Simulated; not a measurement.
# H5NS2Si: a short trajectory

What does H5NS2Si do in its first 40 fs at constant energy, with the temperature set to 1500 K?

Program: an electronic-structure code, Gaussian basis. Level of theory: PBE/6-31G* with D3(BJ) with three-body dispersion. These are calculated values, not measurements.

## Step 1: The geometry

An earlier PBE0-D4 in a triple-zeta def2 set relaxation fixed the geometry.

SMILES `N[SiH2]SS`, 9 atoms, charge 0, spin multiplicity 1.

Atoms are counted from 1 here; the program's logs count them from 0.

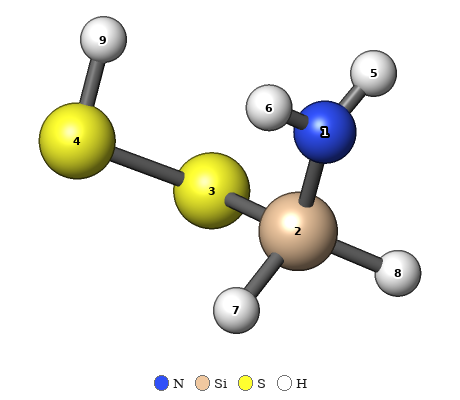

The geometry (nitrogen blue, silicon light orange, sulfur yellow, hydrogen white); atoms are numbered from 1 in the order of the file.

Geometry (Å):

```mol
H5NS2Si
  3D, bonds by distance, orders not assigned

  9  8  0  0  0  0  0  0  0  0999 V2000
   -0.1588    0.8536   -1.1365 N   0  0
    0.6455   -0.5365   -0.5596 Si  0  0
   -0.3073   -1.6109    1.0502 S   0  0
   -0.2369   -0.0877    2.4425 S   0  0
   -1.0443    0.7814   -1.6109 H   0  0
   -0.0808    1.7198   -0.6286 H   0  0
    1.9783   -0.1036   -0.0839 H   0  0
    0.7110   -1.5510   -1.6424 H   0  0
   -1.4181    0.4887    2.1521 H   0  0
  1  2  8  0
  2  3  8  0
  3  4  8  0
  1  5  8  0
  1  6  8  0
  2  7  8  0
  2  8  8  0
  4  9  8  0
M  END
```

## Step 2: Dynamics

in.yaml reads:

```yaml
crystal:
  periodic: [false, false, false]
  atoms:
    - {symbol: N, position_ang: [-0.158807, 0.853599, -1.136510]}
    - {symbol: Si, position_ang: [0.645488, -0.536497, -0.559613]}
    - {symbol: S, position_ang: [-0.307328, -1.610918, 1.050205]}
    - {symbol: S, position_ang: [-0.236895, -0.087666, 2.442470]}
    - {symbol: H, position_ang: [-1.044310, 0.781362, -1.610901]}
    - {symbol: H, position_ang: [-0.080782, 1.719772, -0.628637]}
    - {symbol: H, position_ang: [1.978280, -0.103641, -0.083915]}
    - {symbol: H, position_ang: [0.711047, -1.550975, -1.642353]}
    - {symbol: H, position_ang: [-1.418093, 0.488665, 2.152052]}
basis:
  gaussian: {orbitals: "6-31G*"}
hamiltonian: {xc: {name: PBE}, dispersion: d3bjatm}
md: {timestep: 2 fs, n_steps: 20, ensemble: nve, temperature: 1500, initial_velocities: maxwell_boltzmann, seed: 704}
```

Started as:

```console
dft run in.yaml --threads 2 --pin off --events-out ev --progress --plain --max-ram 4352MiB
```

What it wrote:

```text
Functional definition: PBE
  name "PBE"
  cite "Perdew, Burke & Ernzerhof, Phys. Rev. Lett. 77, 3865 (1996) doi:10.1103/PhysRevLett.77.3865"
  parent pbe
  parameter kappa = 0.804
  parameter beta = 0.06672455060314922
  exchange = pbe_x(kappa = kappa, mu = beta*pi^2/3)
  correlation = pbe_c(beta = beta)
1034 factors; their error is unknown
mean field evaluation 1: about -31096.7489 eV, gradient 6.0e1 eV
mean field evaluation 2: about -31036.2086 eV, gradient 1.3e2 eV
mean field evaluation 4: about -31103.5010 eV, gradient 1.5e1 eV
mean field evaluation 8: about -31104.1172 eV, gradient 1.6e-1 eV
mean field evaluation 16: about -31104.0520 eV, gradient 3.7e-4 eV
mean field -31104.05197761 eV, -1143.0528270936 hartree, gradient 3.1e-5 eV, S^2 0.000000; 0 other end points of the search recorded, 0 dependent functions left out
the calculation of the forces begins
reference -31104.05201295 eV, -1143.0528283921 hartree; 29, 29 occupied and 53, 53 virtual orbitals, 1034 factors
md step     0: t =     0.00 fs  T =  1500.0 K  F+E_penalty+E_count = -31104.29970472 eV  E_kin = 1.357230 eV  conserved = -31102.94247473 eV  (27 SCF iters)
these checks for a lower state are left out or cut short: starts, cluster_reference, orbital_swaps, neighbouring_geometries, increment
1034 factors; their error is unknown
mean field -31103.80659672 eV, -1143.0438095120 hartree, gradient 1.7e-5 eV, S^2 0.000000; 0 other end points of the search recorded, 0 dependent functions left out
the calculation of the forces begins
reference -31103.80663229 eV, -1143.0438108194 hartree; 29, 29 occupied and 53, 53 virtual orbitals, 1034 factors
md step     1: t =     2.00 fs  T =  1317.0 K  F+E_penalty+E_count = -31104.05209272 eV  E_kin = 1.191618 eV  conserved = -31102.86047509 eV  (28 SCF iters, 5 dispersion substeps)
these checks for a lower state are left out or cut short: starts, cluster_reference, orbital_swaps, neighbouring_geometries, increment
1034 factors; their error is unknown
mean field evaluation 32: about -31103.6442 eV, gradient 9.4e-6 eV
mean field -31103.64415035 eV, -1143.0378397180 hartree, gradient 9.4e-6 eV, S^2 0.000000; 0 other end points of the search recorded, 0 dependent functions left out
the calculation of the forces begins
reference -31103.64418617 eV, -1143.0378410345 hartree; 29, 29 occupied and 53, 53 virtual orbitals, 1034 factors
md step     2: t =     4.00 fs  T =  1134.7 K  F+E_penalty+E_count = -31103.88836032 eV  E_kin = 1.026690 eV  conserved = -31102.86167058 eV  (29 SCF iters, 5 dispersion substeps)
these checks for a lower state are left out or cut short: starts, cluster_reference, orbital_swaps, neighbouring_geometries, increment
1034 factors; their error is unknown
mean field -31103.54726779 eV, -1143.0342793499 hartree, gradient 2.2e-5 eV, S^2 0.000000; 0 other end points of the search recorded, 0 dependent functions left out
the calculation of the forces begins
reference -31103.54730376 eV, -1143.0342806714 hartree; 29, 29 occupied and 53, 53 virtual orbitals, 1034 factors
md step     3: t =     6.00 fs  T =   967.2 K  F+E_penalty+E_count = -31103.79136505 eV  E_kin = 0.875187 eV  conserved = -31102.91617812 eV  (28 SCF iters, 5 dispersion substeps)
these checks for a lower state are left out or cut short: starts, cluster_reference, orbital_swaps, neighbouring_geometries, increment
1034 factors; their error is unknown
mean field -31103.26867905 eV, -1143.0240414023 hartree, gradient 7.8e-6 eV, S^2 0.000000; 0 other end points of the search recorded, 0 dependent functions left out
the calculation of the forces begins
reference -31103.26871479 eV, -1143.0240427158 hartree; 29, 29 occupied and 53, 53 virtual orbitals, 1034 factors
md step     4: t =     8.00 fs  T =   755.3 K  F+E_penalty+E_count = -31103.51260662 eV  E_kin = 0.683444 eV  conserved = -31102.82916306 eV  (29 SCF iters, 5 dispersion substeps)
these checks for a lower state are left out or cut short: starts, cluster_reference, orbital_swaps, neighbouring_geometries, increment
1034 factors; their error is unknown
mean field -31103.24361876 eV, -1143.0231204537 hartree, gradient 1.9e-5 eV, S^2 0.000000; 0 other end points of the search recorded, 0 dependent functions left out
the calculation of the forces begins
reference -31103.24365454 eV, -1143.0231217686 hartree; 29, 29 occupied and 53, 53 virtual orbitals, 1034 factors
md step     5: t =    10.00 fs  T =   706.0 K  F+E_penalty+E_count = -31103.48676305 eV  E_kin = 0.638795 eV  conserved = -31102.84796840 eV  (29 SCF iters, 5 dispersion substeps)
these checks for a lower state are left out or cut short: starts, cluster_reference, orbital_swaps, neighbouring_geometries, increment
1034 factors; their error is unknown
mean field -31102.93034701 eV, -1143.0116079291 hartree, gradient 9.8e-6 eV, S^2 0.000000; 0 other end points of the search recorded, 0 dependent functions left out
the calculation of the forces begins
reference -31102.93038268 eV, -1143.0116092402 hartree; 29, 29 occupied and 53, 53 virtual orbitals, 1034 factors
md step     6: t =    12.00 fs  T =   425.6 K  F+E_penalty+E_count = -31103.17357749 eV  E_kin = 0.385127 eV  conserved = -31102.78845024 eV  (30 SCF iters, 5 dispersion substeps)
these checks for a lower state are left out or cut short: starts, cluster_reference, orbital_swaps, neighbouring_geometries, increment
1034 factors; their error is unknown
mean field evaluation 64: about -31103.1845 eV, gradient 2.0e-1 eV
mean field -31103.18458366 eV, -1143.0209509538 hartree, gradient 1.3e-5 eV, S^2 0.000000; 0 other end points of the search recorded, 0 dependent functions left out
the calculation of the forces begins
reference -31103.18461963 eV, -1143.0209522756 hartree; 29, 29 occupied and 53, 53 virtual orbitals, 1034 factors
md step     7: t =    14.00 fs  T =   611.7 K  F+E_penalty+E_count = -31103.42884221 eV  E_kin = 0.553482 eV  conserved = -31102.87536021 eV  (29 SCF iters, 5 dispersion substeps)
these checks for a lower state are left out or cut short: starts, cluster_reference, orbital_swaps, neighbouring_geometries, increment
1034 factors; their error is unknown
mean field -31102.92239679 eV, -1143.0113157641 hartree, gradient 2.6e-5 eV, S^2 0.000000; 0 other end points of the search recorded, 0 dependent functions left out
the calculation of the forces begins
reference -31102.92243277 eV, -1143.0113170862 hartree; 29, 29 occupied and 53, 53 virtual orbitals, 1034 factors
md step     8: t =    16.00 fs  T =   475.4 K  F+E_penalty+E_count = -31103.16803978 eV  E_kin = 0.430174 eV  conserved = -31102.73786611 eV  (28 SCF iters, 5 dispersion substeps)
these checks for a lower state are left out or cut short: starts, cluster_reference, orbital_swaps, neighbouring_geometries, increment
1034 factors; their error is unknown
mean field -31103.31364386 eV, -1143.0256938286 hartree, gradient 9.6e-6 eV, S^2 0.000000; 0 other end points of the search recorded, 0 dependent functions left out
the calculation of the forces begins
reference -31103.31367994 eV, -1143.0256951544 hartree; 29, 29 occupied and 53, 53 virtual orbitals, 1034 factors
md step     9: t =    18.00 fs  T =   725.5 K  F+E_penalty+E_count = -31103.55941610 eV  E_kin = 0.656485 eV  conserved = -31102.90293084 eV  (30 SCF iters, 5 dispersion substeps)
these checks for a lower state are left out or cut short: starts, cluster_reference, orbital_swaps, neighbouring_geometries, increment
1034 factors; their error is unknown
mean field -31103.18730120 eV, -1143.0210508216 hartree, gradient 9.6e-6 eV, S^2 0.000000; 0 other end points of the search recorded, 0 dependent functions left out
the calculation of the forces begins
reference -31103.18733714 eV, -1143.0210521422 hartree; 29, 29 occupied and 53, 53 virtual orbitals, 1034 factors
md step    10: t =    20.00 fs  T =   674.4 K  F+E_penalty+E_count = -31103.43360070 eV  E_kin = 0.610202 eV  conserved = -31102.82339842 eV  (29 SCF iters, 5 dispersion substeps)
these checks for a lower state are left out or cut short: starts, cluster_reference, orbital_swaps, neighbouring_geometries, increment
1034 factors; their error is unknown
mean field evaluation 96: about -31103.3845 eV, gradient 1.0e-5 eV
mean field -31103.38451302 eV, -1143.0282982222 hartree, gradient 1.0e-5 eV, S^2 0.000000; 0 other end points of the search recorded, 0 dependent functions left out
the calculation of the forces begins
reference -31103.38454876 eV, -1143.0282995356 hartree; 29, 29 occupied and 53, 53 virtual orbitals, 1034 factors
md step    11: t =    22.00 fs  T =   858.2 K  F+E_penalty+E_count = -31103.63247728 eV  E_kin = 0.776482 eV  conserved = -31102.85599557 eV  (30 SCF iters, 5 dispersion substeps)
these checks for a lower state are left out or cut short: starts, cluster_reference, orbital_swaps, neighbouring_geometries, increment
1034 factors; their error is unknown
mean field -31103.41957854 eV, -1143.0295868562 hartree, gradient 2.4e-5 eV, S^2 0.000000; 0 other end points of the search recorded, 0 dependent functions left out
the calculation of the forces begins
reference -31103.41961392 eV, -1143.0295881567 hartree; 29, 29 occupied and 53, 53 virtual orbitals, 1034 factors
md step    12: t =    24.00 fs  T =   865.5 K  F+E_penalty+E_count = -31103.67007901 eV  E_kin = 0.783156 eV  conserved = -31102.88692327 eV  (29 SCF iters, 5 dispersion substeps)
these checks for a lower state are left out or cut short: starts, cluster_reference, orbital_swaps, neighbouring_geometries, increment
1034 factors; their error is unknown
mean field -31103.39200642 eV, -1143.0285735995 hartree, gradient 7.1e-6 eV, S^2 0.000000; 0 other end points of the search recorded, 0 dependent functions left out
the calculation of the forces begins
reference -31103.39204169 eV, -1143.0285748959 hartree; 29, 29 occupied and 53, 53 virtual orbitals, 1034 factors
md step    13: t =    26.00 fs  T =   852.8 K  F+E_penalty+E_count = -31103.64442951 eV  E_kin = 0.771603 eV  conserved = -31102.87282609 eV  (31 SCF iters, 5 dispersion substeps)
these checks for a lower state are left out or cut short: starts, cluster_reference, orbital_swaps, neighbouring_geometries, increment
1034 factors; their error is unknown
mean field -31103.36229457 eV, -1143.0274817094 hartree, gradient 1.3e-5 eV, S^2 0.000000; 0 other end points of the search recorded, 0 dependent functions left out
the calculation of the forces begins
reference -31103.36232975 eV, -1143.0274830023 hartree; 29, 29 occupied and 53, 53 virtual orbitals, 1034 factors
md step    14: t =    28.00 fs  T =   836.8 K  F+E_penalty+E_count = -31103.61540314 eV  E_kin = 0.757173 eV  conserved = -31102.85823048 eV  (28 SCF iters, 5 dispersion substeps)
these checks for a lower state are left out or cut short: starts, cluster_reference, orbital_swaps, neighbouring_geometries, increment
1034 factors; their error is unknown
mean field -31103.08593074 eV, -1143.0173255258 hartree, gradient 8.9e-6 eV, S^2 0.000000; 0 other end points of the search recorded, 0 dependent functions left out
the calculation of the forces begins
reference -31103.08596573 eV, -1143.0173268118 hartree; 29, 29 occupied and 53, 53 virtual orbitals, 1034 factors
md step    15: t =    30.00 fs  T =   588.2 K  F+E_penalty+E_count = -31103.33960945 eV  E_kin = 0.532238 eV  conserved = -31102.80737135 eV  (30 SCF iters, 5 dispersion substeps)
these checks for a lower state are left out or cut short: starts, cluster_reference, orbital_swaps, neighbouring_geometries, increment
1034 factors; their error is unknown
mean field evaluation 128: about -31103.2916 eV, gradient 1.6e-4 eV
mean field -31103.29158776 eV, -1143.0248832818 hartree, gradient 9.4e-6 eV, S^2 0.000000; 0 other end points of the search recorded, 0 dependent functions left out
the calculation of the forces begins
reference -31103.29162294 eV, -1143.0248845750 hartree; 29, 29 occupied and 53, 53 virtual orbitals, 1034 factors
md step    16: t =    32.00 fs  T =   718.9 K  F+E_penalty+E_count = -31103.54585517 eV  E_kin = 0.650453 eV  conserved = -31102.89540265 eV  (31 SCF iters, 5 dispersion substeps)
these checks for a lower state are left out or cut short: starts, cluster_reference, orbital_swaps, neighbouring_geometries, increment
1034 factors; their error is unknown
mean field -31102.99434725 eV, -1143.0139598948 hartree, gradient 1.7e-5 eV, S^2 0.000000; 0 other end points of the search recorded, 0 dependent functions left out
the calculation of the forces begins
reference -31102.99438237 eV, -1143.0139611855 hartree; 29, 29 occupied and 53, 53 virtual orbitals, 1034 factors
md step    17: t =    34.00 fs  T =   563.6 K  F+E_penalty+E_count = -31103.24874157 eV  E_kin = 0.509961 eV  conserved = -31102.73878076 eV  (28 SCF iters, 5 dispersion substeps)
these checks for a lower state are left out or cut short: starts, cluster_reference, orbital_swaps, neighbouring_geometries, increment
1034 factors; their error is unknown
mean field -31103.32205899 eV, -1143.0260030791 hartree, gradient 1.1e-5 eV, S^2 0.000000; 0 other end points of the search recorded, 0 dependent functions left out
the calculation of the forces begins
reference -31103.32209411 eV, -1143.0260043696 hartree; 29, 29 occupied and 53, 53 virtual orbitals, 1034 factors
1034 factors; their error is unknown
mean field evaluation 160: about -31103.3221 eV, gradient 9.8e-3 eV
mean field -31103.32205899 eV, -1143.0260030791 hartree, gradient 1.4e-5 eV, S^2 0.000000; 1 other end points of the search recorded, 0 dependent functions left out
the calculation of the forces begins
reference -31103.32209411 eV, -1143.0260043696 hartree; 29, 29 occupied and 53, 53 virtual orbitals, 1034 factors
md step    18: t =    36.00 fs  T =   769.4 K  F+E_penalty+E_count = -31103.57477060 eV  E_kin = 0.696190 eV  conserved = -31102.87858089 eV  (30 SCF iters, 5 dispersion substeps)
these checks for a lower state are left out or cut short: starts, cluster_reference, orbital_swaps, neighbouring_geometries, increment
1034 factors; their error is unknown
mean field -31103.20413413 eV, -1143.0216694202 hartree, gradient 8.4e-6 eV, S^2 0.000000; 0 other end points of the search recorded, 0 dependent functions left out
the calculation of the forces begins
reference -31103.20416906 eV, -1143.0216707041 hartree; 29, 29 occupied and 53, 53 virtual orbitals, 1034 factors
md step    19: t =    38.00 fs  T =   724.8 K  F+E_penalty+E_count = -31103.45533475 eV  E_kin = 0.655777 eV  conserved = -31102.79955750 eV  (29 SCF iters, 5 dispersion substeps)
these checks for a lower state are left out or cut short: starts, cluster_reference, orbital_swaps, neighbouring_geometries, increment
1034 factors; their error is unknown
mean field -31103.55386273 eV, -1143.0345217095 hartree, gradient 8.7e-6 eV, S^2 0.000000; 0 other end points of the search recorded, 0 dependent functions left out
the calculation of the forces begins
reference -31103.55389805 eV, -1143.0345230071 hartree; 29, 29 occupied and 53, 53 virtual orbitals, 1034 factors
1034 factors; their error is unknown
mean field evaluation 192: about -31103.5538 eV, gradient 1.8e-1 eV
mean field -31103.55386273 eV, -1143.0345217095 hartree, gradient 1.1e-5 eV, S^2 0.000000; 1 other end points of the search recorded, 0 dependent functions left out
the calculation of the forces begins
reference -31103.55389805 eV, -1143.0345230071 hartree; 29, 29 occupied and 53, 53 virtual orbitals, 1034 factors
md step    20: t =    40.00 fs  T =  1043.3 K  F+E_penalty+E_count = -31103.80458868 eV  E_kin = 0.944008 eV  conserved = -31102.86058095 eV  (30 SCF iters, 5 dispersion substeps)
Total energy: -31103.80462399 eV, -1143.0437370157 hartree
Atom 0 at    -0.106489     0.917609    -1.059891 Å, force    -1.752815     3.559019     0.416160 eV/Å
Atom 1 at     0.612463    -0.525967    -0.589399 Å, force     0.376284    -2.628796    -0.277170 eV/Å
Atom 2 at    -0.245649    -1.759215     1.069584 Å, force    -0.012274     1.585856     0.086386 eV/Å
Atom 3 at    -0.312542     0.003117     2.439976 Å, force     0.183157    -0.711116    -0.374515 eV/Å
Atom 4 at    -1.160188     0.923333    -1.219232 Å, force     1.592216    -0.087477     0.055621 eV/Å
Atom 5 at     0.185576     1.896119    -0.727695 Å, force    -0.412301    -1.806446    -0.419278 eV/Å
Atom 6 at     2.083443    -0.408916    -0.314036 Å, force    -0.177570     0.326547    -0.099046 eV/Å
Atom 7 at     0.267617    -1.382433    -1.812670 Å, force     0.341182    -0.066710     0.569847 eV/Å
Atom 8 at    -0.592891     0.953477     1.488065 Å, force    -0.137881    -0.170876     0.041994 eV/Å
Dipole moment:    -0.089587     0.622165    -0.381044 e Å
```

Wall time 32 s (2 threads of Arm Neoverse V2, shared host).

## Step 3: The trajectory

Step by step, with energies from the first frame:

```
time (fs)  T (K)  potential (meV)  conserved (meV)  N1–Si2 (Å)
      0.0   1500              0.0             0.00       1.706
      2.0   1317            247.6            82.00       1.745
      4.0   1135            411.3            80.80       1.788
      6.0    967            508.3            26.30       1.831
      8.0    755            787.1           113.31       1.863
     10.0    706            812.9            94.51       1.878
     12.0    426           1126.1           154.02       1.888
     14.0    612            870.9            67.12       1.894
     16.0    475           1131.7           204.61       1.893
     18.0    726            740.3            39.54       1.872
     20.0    674            866.1           119.08       1.845
     22.0    858            667.2            86.48       1.818
     24.0    866            629.6            55.55       1.791
     26.0    853            655.3            69.65       1.756
     28.0    837            684.3            84.24       1.712
     30.0    588            960.1           135.10       1.675
     32.0    719            753.9            47.07       1.653
     34.0    564           1051.0           203.69       1.643
     36.0    769            724.9            63.89       1.637
     38.0    725            844.4           142.92       1.647
     40.0   1043            495.1            81.89       1.680
```

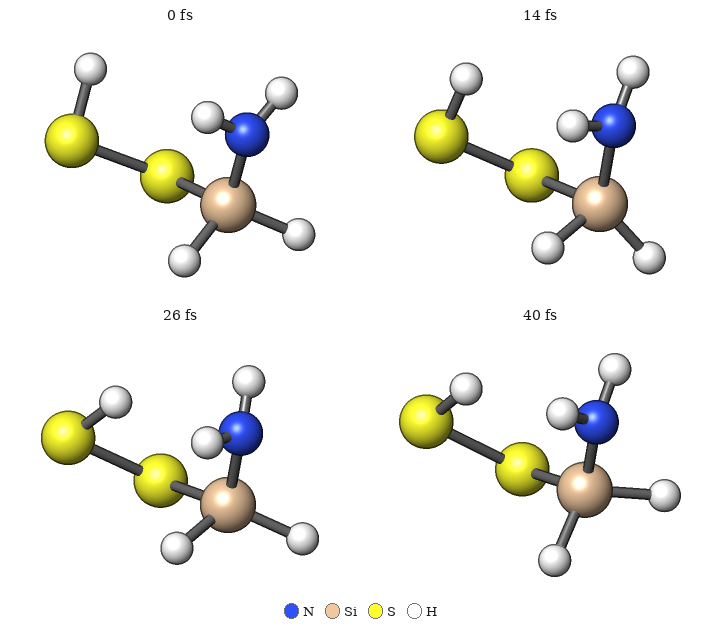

Four frames; sticks are those of the first frame.

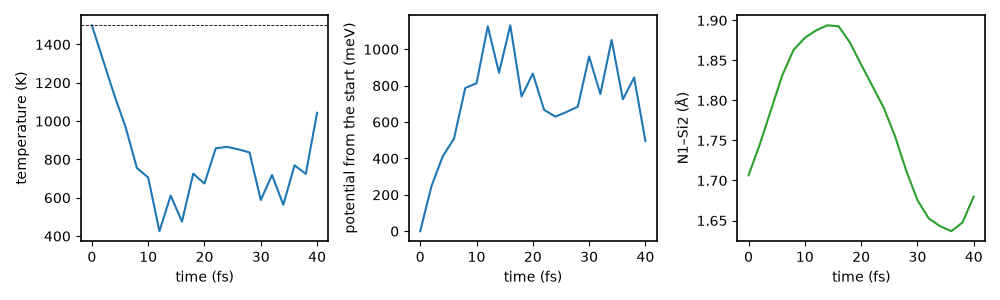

Temperature (the set value dashed), potential energy and the bond that swings most.

Positions (Å) and forces (eV/Å) at 40.0 fs:

```xyz
9

N    -0.106    0.918   -1.060   -1.753    3.559    0.416
Si    0.612   -0.526   -0.589    0.376   -2.629   -0.277
S    -0.246   -1.759    1.070   -0.012    1.586    0.086
S    -0.313    0.003    2.440    0.183   -0.711   -0.375
H    -1.160    0.923   -1.219    1.592   -0.087    0.056
H     0.186    1.896   -0.728   -0.412   -1.806   -0.419
H     2.083   -0.409   -0.314   -0.178    0.327   -0.099
H     0.268   -1.382   -1.813    0.341   -0.067    0.570
H    -0.593    0.953    1.488   -0.138   -0.171    0.042
```

## Step 4: Summary of results

```
                              quantity                           value
                                length              20 steps of 2.0 fs
     temperature, first and last frame                    1500, 1043 K
              temperature, second half  mean 772 K, from 564 to 1043 K
                swing of the potential                        1132 meV
largest change of the conserved energy                      204.61 meV
                       range of N1–Si2                1.637 to 1.894 Å
```

What this shows: From 1500 K at the start the temperature swings between 426 and 1500 K: with 9 atoms it has no steady value yet; starting near a minimum, about half of the kinetic energy flows into the potential. The conserved energy moves by 204.61 meV, 18.1 % of the potential's swing: the step is long for the fastest motion. N1–Si2 swings most, by 0.26 Å; no bond breaks. A run of 40 fs gives no averages.
